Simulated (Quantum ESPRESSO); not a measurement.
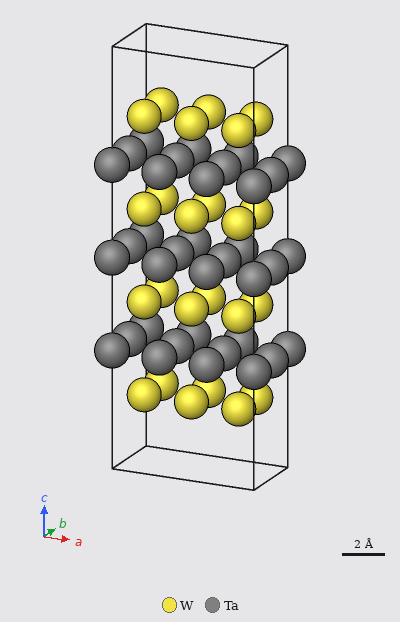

Fig. 1: The structure (spheres-only view of the 3 × 2 repeat of the cell, with the vacuum cut short, seen slightly off an axis). An atom can appear more than once, as a periodic image.

# Workfunction calculation of Ta$_{3}$W$_{4}$ (part 1 of 3)

The run: workfunction calculation of Ta$_{3}$W$_{4}$ (slab, 7 atoms in the cell). Method and program: Kohn-Sham DFT of a periodic cell, PBE, PseudoDojo 0.4.1 SR PBE standard, no spin polarisation (Quantum ESPRESSO 7.5).

The structure derives from a Materials Project entry.

## Input file
```
&CONTROL
  calculation = 'scf'
  prefix = 'pwscf'
  outdir = './tmp'
  pseudo_dir = './pseudo'
  tprnfor = .true.
  disk_io = 'low'
/
&SYSTEM
  ibrav = 0
  celldm(1) = 8
  nat = 7
  ntyp = 2
  ecutwfc = 22
  ecutrho = 89
  nbnd = 61
  occupations = 'smearing'
  smearing = 'fd'
  degauss = 0.00367493
/
&ELECTRONS
  conv_thr = 7d-09
  electron_maxstep = 150
  mixing_beta = 0.3
  mixing_mode = 'local-TF'
/
ATOMIC_SPECIES
W    183.8400 W.upf
Ta   180.9479 Ta.upf
CELL_PARAMETERS alat
  0.6650964523937   0.0000000000000   0.0000000000000
 -0.2279373838220   0.6248182456067   0.0000000000000
  0.0000000000000   0.0000000000000   6.7473132443802
ATOMIC_POSITIONS crystal
W      0.5000000000    0.5000000000    0.2625664732
Ta     0.0000000000    0.0000000000    0.3417109821
W      0.5000000000    0.5000000000    0.4208554911
Ta     0.0000000000    0.0000000000    0.5000000000
W      0.5000000000    0.5000000000    0.5791445089
Ta     0.0000000000    0.0000000000    0.6582890179
W      0.5000000000    0.5000000000    0.7374335268
K_POINTS automatic
8 8 1 0 0 0
```

## File pp_density.in
```
&INPUTPP
  prefix = 'pwscf'
  outdir = './tmp'
  filplot = 'density.dat'
  plot_num = 0
/
&PLOT
  nfile = 1
  filepp(1) = 'density.dat'
  iflag = 3
  output_format = 6
  fileout = 'density.cube'
/
```

## File pp_potential.in
```
&INPUTPP
  prefix = 'pwscf'
  outdir = './tmp'
  filplot = 'potential.dat'
  plot_num = 11
/
&PLOT
  nfile = 1
  filepp(1) = 'potential.dat'
  iflag = 3
  output_format = 6
  fileout = 'potential.cube'
/
```

## File pp_elf.in
```
&INPUTPP
  prefix = 'pwscf'
  outdir = './tmp'
  filplot = 'elf.dat'
  plot_num = 8
/
&PLOT
  nfile = 1
  filepp(1) = 'elf.dat'
  iflag = 3
  output_format = 6
  fileout = 'elf.cube'
/
```

Command:
```bash
OMP_NUM_THREADS=1 mpirun -n 2 pw.x -nk 2 -in pw.in > pw.out
OMP_NUM_THREADS=1 mpirun -n 1 pp.x -in pp_density.in > pp_density.out
OMP_NUM_THREADS=1 mpirun -n 1 pp.x -in pp_potential.in > pp_potential.out
OMP_NUM_THREADS=1 mpirun -n 1 pp.x -in pp_elf.in > pp_elf.out
```

## Log
```
This program is part of the open-source Quantum ESPRESSO suite
     for quantum simulation of materials; please cite
         "P. Giannozzi et al., J. Phys.:Condens. Matter 21 395502 (2009);
         "P. Giannozzi et al., J. Phys.:Condens. Matter 29 465901 (2017);
         "P. Giannozzi et al., J. Chem. Phys. 152 154105 (2020);
          URL
     in publications or presentations arising from this work. More details at

     Message from routine setup:
     using ibrav=0 with symmetry is DISCOURAGED, use correct ibrav instead

     K-points division:     npool     =       2
     Subspace diagonalization in iterative solution of the eigenvalue problem:
     a serial algorithm will be used

     G-vector sticks info
     --------------------
     sticks:   dense  smooth     PW     G-vecs:    dense   smooth      PW
     Sum         185     181     67                20203    19833    4517

     Using Slab Decomposition

     bravais-lattice index     =            0
     lattice parameter (alat)  =       8.0000  a.u.
     unit-cell volume          =    1435.6189 (a.u.)^3
     number of atoms/cell      =            7
     number of atomic types    =            2
     number of electrons       =        95.00
     number of Kohn-Sham states=           61
     kinetic-energy cutoff     =      22.0000  Ry
     charge density cutoff     =      89.0000  Ry
     scf convergence threshold =      7.0E-09
     mixing beta               =       0.3000
     number of iterations used =            8  local-TF  mixing
     Exchange-correlation= PBE
                           (   1   4   3   4   0   0   0)

     celldm(1)=   8.000000  celldm(2)=   0.000000  celldm(3)=   0.000000
     celldm(4)=   0.000000  celldm(5)=   0.000000  celldm(6)=   0.000000

     crystal axes: (cart. coord. in units of alat)
               a(1) = (   0.665096   0.000000   0.000000 )
               a(2) = (  -0.227937   0.624818   0.000000 )
               a(3) = (   0.000000   0.000000   6.747313 )

     reciprocal axes: (cart. coord. in units 2 pi/alat)
               b(1) = (  1.503541  0.548501 -0.000000 )
               b(2) = (  0.000000  1.600465  0.000000 )
               b(3) = (  0.000000 -0.000000  0.148207 )

     PseudoPot. # 1 for W  read from file:
     W.upf
     Pseudo is Norm-conserving + core correction, Zval = 14.0
     Generated using ONCVPSP code by D. R. Hamann
     Using radial grid of 1396 points,  8 beta functions with:
                l(1) =   0
                l(2) =   0
                l(3) =   1
                l(4) =   1
                l(5) =   2
                l(6) =   2
                l(7) =   3
                l(8) =   3

     PseudoPot. # 2 for Ta read from file:
     Ta.upf
     Pseudo is Norm-conserving + core correction, Zval = 13.0
     Generated using ONCVPSP code by D. R. Hamann
     Using radial grid of 1450 points,  8 beta functions with:
                l(1) =   0
                l(2) =   0
                l(3) =   1
                l(4) =   1
                l(5) =   2
                l(6) =   2
                l(7) =   3
                l(8) =   3

     atomic species   valence    mass     pseudopotential
     W                14.00   183.84000     W ( 1.00)
     Ta               13.00   180.94790     Ta( 1.00)

      4 Sym. Ops., with inversion, found

   Cartesian axes

     site n.     atom                  positions (alat units)
         1        W      tau(   1) = (   0.2185795   0.3124091   1.7716182  )
         2        Ta     tau(   2) = (   0.0000000   0.0000000   2.3056310  )
         3        W      tau(   3) = (   0.2185795   0.3124091   2.8396438  )
         4        Ta     tau(   4) = (   0.0000000   0.0000000   3.3736566  )
         5        W      tau(   5) = (   0.2185795   0.3124091   3.9076694  )
         6        Ta     tau(   6) = (   0.0000000   0.0000000   4.4416822  )
         7        W      tau(   7) = (   0.2185795   0.3124091   4.9756950  )

     number of k points=    34  Fermi-Dirac smearing, width (Ry)=  0.0037
                       cart. coord. in units 2pi/alat
        k(    1) = (   0.0000000   0.0000000   0.0000000), wk =   0.0312500
        k(    2) = (   0.0000000   0.2000582   0.0000000), wk =   0.0625000
        k(    3) = (   0.0000000   0.4001164   0.0000000), wk =   0.0625000
        k(    4) = (   0.0000000   0.6001745   0.0000000), wk =   0.0625000
        k(    5) = (   0.0000000  -0.8002327   0.0000000), wk =   0.0312500
        k(    6) = (   0.1879427   0.0685626   0.0000000), wk =   0.0625000
        k(    7) = (   0.1879427   0.2686208   0.0000000), wk =   0.0625000
        k(    8) = (   0.1879427   0.4686790   0.0000000), wk =   0.0625000
        k(    9) = (   0.1879427   0.6687371   0.0000000), wk =   0.0625000
        k(   10) = (   0.1879427  -0.7316701   0.0000000), wk =   0.0625000
        k(   11) = (   0.1879427  -0.5316119   0.0000000), wk =   0.0625000
        k(   12) = (   0.1879427  -0.3315538   0.0000000), wk =   0.0625000
        k(   13) = (   0.1879427  -0.1314956   0.0000000), wk =   0.0625000
        k(   14) = (   0.3758853   0.1371252   0.0000000), wk =   0.0625000
        k(   15) = (   0.3758853   0.3371834   0.0000000), wk =   0.0625000
        k(   16) = (   0.3758853   0.5372415   0.0000000), wk =   0.0625000
        k(   17) = (   0.3758853   0.7372997   0.0000000), wk =   0.0625000
        k(   18) = (   0.3758853  -0.6631075   0.0000000), wk =   0.0625000
        k(   19) = (   0.3758853  -0.4630493   0.0000000), wk =   0.0625000
        k(   20) = (   0.3758853  -0.2629912   0.0000000), wk =   0.0625000
        k(   21) = (   0.3758853  -0.0629330   0.0000000), wk =   0.0625000
        k(   22) = (   0.5638280   0.2056878   0.0000000), wk =   0.0625000
        k(   23) = (   0.5638280   0.4057460   0.0000000), wk =   0.0625000
        k(   24) = (   0.5638280   0.6058041   0.0000000), wk =   0.0625000
        k(   25) = (   0.5638280   0.8058623   0.0000000), wk =   0.0625000
        k(   26) = (   0.5638280  -0.5945449   0.0000000), wk =   0.0625000
        k(   27) = (   0.5638280  -0.3944868   0.0000000), wk =   0.0625000
        k(   28) = (   0.5638280  -0.1944286   0.0000000), wk =   0.0625000
        k(   29) = (   0.5638280   0.0056296   0.0000000), wk =   0.0625000
        k(   30) = (  -0.7517707  -0.2742504   0.0000000), wk =   0.0312500
        k(   31) = (  -0.7517707  -0.0741922   0.0000000), wk =   0.0625000
        k(   32) = (  -0.7517707   0.1258660   0.0000000), wk =   0.0625000
        k(   33) = (  -0.7517707   0.3259242   0.0000000), wk =   0.0625000
        k(   34) = (  -0.7517707  -1.0744831   0.0000000), wk =   0.0312500

     Dense  grid:    20203 G-vectors     FFT dimensions: (  15,  15, 180)

     Smooth grid:    19833 G-vectors     FFT dimensions: (  15,  15, 162)

     Initial potential from superposition of free atoms

     starting charge      94.9952, renormalised to      95.0000

     negative rho (up, down):  1.485E-02 0.000E+00
     Starting wfcs are   70 randomized atomic wfcs

     Self-consistent Calculation

     iteration #  1     ecut=    22.00 Ry     beta= 0.30
     Davidson diagonalization with overlap
     ethr =  1.00E-02,  avg # of iterations =  2.9

     negative rho (up, down):  6.564E-03 0.000E+00

     total energy              =    -994.51851544 Ry
     estimated scf accuracy    <       6.54273646 Ry

     iteration #  2     ecut=    22.00 Ry     beta= 0.30
     Davidson diagonalization with overlap
     ethr =  6.89E-03,  avg # of iterations =  1.0

     negative rho (up, down):  1.806E-03 0.000E+00

     total energy              =    -994.35784729 Ry
     estimated scf accuracy    <       2.53571309 Ry

     iteration #  3     ecut=    22.00 Ry     beta= 0.30
     Davidson diagonalization with overlap
     ethr =  2.67E-03,  avg # of iterations =  1.1

     negative rho (up, down):  4.126E-04 0.000E+00

     total energy              =    -994.40612753 Ry
     estimated scf accuracy    <       0.10921679 Ry

     iteration #  4     ecut=    22.00 Ry     beta= 0.30
     Davidson diagonalization with overlap
     ethr =  1.15E-04,  avg # of iterations =  6.1

     negative rho (up, down):  1.308E-04 0.000E+00

     total energy              =    -994.39950484 Ry
     estimated scf accuracy    <       0.08330944 Ry

     iteration #  5     ecut=    22.00 Ry     beta= 0.30
     Davidson diagonalization with overlap
     ethr =  8.77E-05,  avg # of iterations =  2.1

     negative rho (up, down):  2.026E-05 0.000E+00

     total energy              =    -994.40640751 Ry
     estimated scf accuracy    <       0.01573826 Ry

     iteration #  6     ecut=    22.00 Ry     beta= 0.30
     Davidson diagonalization with overlap
     ethr =  1.66E-05,  avg # of iterations =  3.7

     total energy              =    -994.40326690 Ry
     estimated scf accuracy    <       0.01048682 Ry

     iteration #  7     ecut=    22.00 Ry     beta= 0.30
     Davidson diagonalization with overlap
     ethr =  1.10E-05,  avg # of iterations =  2.5

     total energy              =    -994.40315208 Ry
     estimated scf accuracy    <       0.02046636 Ry

     iteration #  8     ecut=    22.00 Ry     beta= 0.30
     Davidson diagonalization with overlap
     ethr =  1.10E-05,  avg # of iterations =  1.4

     negative rho (up, down):  7.653E-07 0.000E+00

     total energy              =    -994.40321026 Ry
     estimated scf accuracy    <       0.00447409 Ry

     iteration #  9     ecut=    22.00 Ry     beta= 0.30
     Davidson diagonalization with overlap
     ethr =  4.71E-06,  avg # of iterations =  2.9

     negative rho (up, down):  5.885E-03 0.000E+00

     total energy              =    -994.40281578 Ry
     estimated scf accuracy    <       0.00199657 Ry

     iteration # 10     ecut=    22.00 Ry     beta= 0.30
     Davidson diagonalization with overlap
     ethr =  2.10E-06,  avg # of iterations =  6.5

     negative rho (up, down):  4.049E-03 0.000E+00

     total energy              =    -994.40303724 Ry
     estimated scf accuracy    <       0.00108598 Ry

     iteration # 11     ecut=    22.00 Ry     beta= 0.30
     Davidson diagonalization with overlap
     ethr =  1.14E-06,  avg # of iterations =  1.1

     negative rho (up, down):  1.223E-03 0.000E+00

     total energy              =    -994.40301781 Ry
     estimated scf accuracy    <       0.00037781 Ry

     iteration # 12     ecut=    22.00 Ry     beta= 0.30
     Davidson diagonalization with overlap
     ethr =  3.98E-07,  avg # of iterations =  2.0

     negative rho (up, down):  1.233E-03 0.000E+00

     total energy              =    -994.40305065 Ry
     estimated scf accuracy    <       0.00015822 Ry

     iteration # 13     ecut=    22.00 Ry     beta= 0.30
     Davidson diagonalization with overlap
     ethr =  1.67E-07,  avg # of iterations =  1.1

     negative rho (up, down):  1.542E-04 0.000E+00

     total energy              =    -994.40305993 Ry
     estimated scf accuracy    <       0.00003188 Ry

     iteration # 14     ecut=    22.00 Ry     beta= 0.30
     Davidson diagonalization with overlap
     ethr =  3.36E-08,  avg # of iterations =  2.4

     negative rho (up, down):  2.535E-05 0.000E+00

     total energy              =    -994.40307554 Ry
     estimated scf accuracy    <       0.00000442 Ry

     iteration # 15     ecut=    22.00 Ry     beta= 0.30
     Davidson diagonalization with overlap
     ethr =  4.65E-09,  avg # of iterations =  3.1

     negative rho (up, down):  7.778E-08 0.000E+00

     total energy              =    -994.40307854 Ry
     estimated scf accuracy    <       0.00000307 Ry

     iteration # 16     ecut=    22.00 Ry     beta= 0.30
     Davidson diagonalization with overlap
     ethr =  3.23E-09,  avg # of iterations =  1.6

     total energy              =    -994.40307864 Ry
     estimated scf accuracy    <       0.00000011 Ry

     iteration # 17     ecut=    22.00 Ry     beta= 0.30
     Davidson diagonalization with overlap
     ethr =  1.19E-10,  avg # of iterations =  4.6

     total energy              =    -994.40307862 Ry
     estimated scf accuracy    <       0.00000005 Ry

     iteration # 18     ecut=    22.00 Ry     beta= 0.30
     Davidson diagonalization with overlap
     ethr =  5.25E-11,  avg # of iterations =  2.1

     total energy              =    -994.40307867 Ry
     estimated scf accuracy    <       0.00000002 Ry

     iteration # 19     ecut=    22.00 Ry     beta= 0.30
     Davidson diagonalization with overlap
     ethr =  1.86E-11,  avg # of iterations =  2.2

     End of self-consistent calculation

          k = 0.0000 0.0000 0.0000 (  2455 PWs)   bands (ev):

   -63.2803 -63.2382 -63.0132 -62.9897 -57.3130 -57.3061 -57.1701 -29.0604
   -29.0603 -28.7873 -28.7481 -28.5969 -28.5968 -28.4173 -28.4135 -28.4028
   -28.4028 -28.2447 -28.2446 -24.7690 -24.7537 -24.6058 -24.3386 -24.3384
   -24.2132 -24.1557 -24.1556 -24.0105   1.3009   1.8385   2.6667   3.4073
     4.1411   4.2917   4.3240   6.9502   7.1318   7.4261   7.5789   8.1960
     8.3269   8.6949   8.8772   9.0199   9.1064   9.1511   9.1538   9.3392
     9.3497   9.6978   9.9156  10.5680  10.5797  11.1478  11.2361  11.2613
    11.5473  11.8074  11.9761  12.0140  12.0676

          k = 0.0000 0.2001 0.0000 (  2477 PWs)   bands (ev):

   -63.2896 -63.2695 -63.0232 -63.0225 -57.3217 -57.3207 -57.1828 -29.0463
   -29.0463 -28.7683 -28.7378 -28.6637 -28.6635 -28.4885 -28.4877 -28.4511
   -28.4510 -28.2919 -28.2914 -24.7474 -24.7386 -24.5974 -24.4375 -24.4360
   -24.3101 -24.2145 -24.2145 -24.0717   1.8211   2.3189   3.1192   3.8558
     4.6283   4.7722   4.8193   7.0184   7.1683   7.4489   7.5880   7.9268
     8.0683   8.4816   8.5384   8.6383   8.6894   8.9337   8.9350   9.1584
     9.4205   9.6382   9.8076  10.2241  10.9386  10.9843  11.0845  11.5369
    11.5767  11.7548  11.8878  11.9428  11.9786

          k = 0.0000 0.4001 0.0000 (  2473 PWs)   bands (ev):

   -63.2571 -63.2466 -63.0115 -62.9707 -57.2917 -57.2859 -57.1454 -29.0132
   -29.0132 -28.8889 -28.8889 -28.7358 -28.7268 -28.7147 -28.7056 -28.4988
   -28.4988 -28.3351 -28.3344 -24.7635 -24.7619 -24.7071 -24.7020 -24.6237
   -24.5653 -24.2587 -24.2583 -24.1207   3.1311   3.4702   4.0659   4.6419
     5.3625   5.7256   5.8120   7.0959   7.1408   7.3803   7.4387   7.7925
     7.8666   7.9893   8.0092   8.0825   8.1884   8.2371   8.3131   8.5916
     8.6584  10.5920  10.6409  11.3211  11.3405  11.4127  11.4457  11.5115
    11.7137  11.8272  11.8299  12.3148  12.7274

          k = 0.0000 0.6002 0.0000 (  2475 PWs)   bands (ev):

   -63.2451 -63.2247 -62.9928 -62.9536 -57.2694 -57.2549 -57.1190 -29.1313
   -29.1312 -28.9880 -28.9820 -28.9760 -28.9686 -28.6845 -28.6711 -28.5206
   -28.5206 -28.3572 -28.3539 -25.0935 -25.0913 -24.9572 -24.6670 -24.6648
   -24.5307 -24.2793 -24.2790 -24.1427   4.3352   4.4280   4.5520   4.7348
     5.1461   5.5449   5.8874   6.9437   7.1002   7.2929   7.3170   7.3238
     7.4071   7.5169   7.9591   8.1913   8.5381   8.8097   9.2124   9.3698
     9.4166  11.3120  11.5320  11.6552  11.7142  11.8390  12.0223  12.2152
    12.3256  12.4713  12.6023  13.2698  13.4843

          k = 0.0000-0.8002 0.0000 (  2436 PWs)   bands (ev):

   -63.1636 -63.1610 -62.9103 -62.8973 -57.2029 -57.2001 -57.0626 -29.2309
   -29.2308 -29.0881 -29.0732 -28.9663 -28.9663 -28.6739 -28.6507 -28.5277
   -28.5277 -28.3650 -28.3604 -25.2280 -25.2242 -25.0885 -24.6553 -24.6508
   -24.5134 -24.2865 -24.2864 -24.1502   4.3338   4.4174   4.7463   4.8061
     5.3338   5.4472   5.5297   6.7845   6.9599   7.0203   7.1539   7.2470
     7.2537   7.2886   8.1462   8.6043   8.9695   9.4115  10.1053  10.3123
    10.6323  11.4073  11.5933  11.8496  12.0560  12.1953  12.3649  12.3817
    12.3825  12.5045  12.7822  13.2565  13.8491

          k = 0.1879 0.0686 0.0000 (  2477 PWs)   bands (ev):

   -63.2896 -63.2695 -63.0232 -63.0225 -57.3217 -57.3207 -57.1828 -29.0463
   -29.0463 -28.7683 -28.7378 -28.6637 -28.6635 -28.4885 -28.4877 -28.4511
   -28.4510 -28.2919 -28.2914 -24.7474 -24.7386 -24.5974 -24.4375 -24.4360
   -24.3101 -24.2145 -24.2145 -24.0717   1.8211   2.3189   3.1192   3.8558
     4.6283   4.7722   4.8193   7.0184   7.1683   7.4489   7.5880   7.9268
     8.0683   8.4816   8.5384   8.6383   8.6894   8.9337   8.9350   9.1584
     9.4205   9.6382   9.8076  10.2241  10.9386  10.9843  11.0845  11.5369
    11.5767  11.7548  11.8878  11.9428  11.9786

          k = 0.1879 0.2686 0.0000 (  2487 PWs)   bands (ev):

   -63.2894 -63.2802 -63.0556 -62.9801 -57.3219 -57.3165 -57.1655 -29.0283
   -29.0282 -28.7507 -28.7475 -28.7311 -28.7214 -28.5747 -28.5653 -28.5232
   -28.5232 -28.3671 -28.3670 -24.7217 -24.7215 -24.5947 -24.5350 -24.5250
   -24.4074 -24.3220 -24.3220 -24.1771   2.6145   3.0465   3.8018   4.5689
     5.4482   5.6078   5.6786   6.7877   6.9115   7.1645   7.2579   7.4362
     7.5276   7.9852   8.0278   8.0751   8.5247   8.5813   8.5872   8.9759
     9.0520   9.6351  10.1564  10.6630  11.0507  11.1215  11.6397  11.7683
    11.8947  11.8962  12.0322  12.3725  12.6580

          k = 0.1879 0.4687 0.0000 (  2473 PWs)   bands (ev):

   -63.2396 -63.2367 -62.9978 -62.9568 -57.2731 -57.2703 -57.1284 -28.9958
   -28.9957 -28.9269 -28.9269 -28.7740 -28.7594 -28.6978 -28.6894 -28.6099
   -28.6098 -28.4523 -28.4503 -24.8038 -24.8025 -24.6951 -24.6848 -24.6593
   -24.5494 -24.4202 -24.4199 -24.2806   4.0432   4.2611   4.7259   5.2514
     5.9154   6.2935   6.3720   6.9847   7.0959   7.2873   7.2968   7.6335
     7.7279   7.7731   7.8189   8.0054   8.0663   8.2452   8.2807   8.4771
     8.7244   9.9134  10.3587  10.9737  11.0176  11.4274  11.9504  12.0896
    12.4293  12.5251  12.5482  12.8841  13.1252

          k = 0.1879 0.6687 0.0000 (  2490 PWs)   bands (ev):
```

Cost: the Quantum ESPRESSO run behind this needed 69 s of wall time on 2 MPI ranks of AMD EPYC 7R43 (Zen 3). The host was shared, so the time is rough.
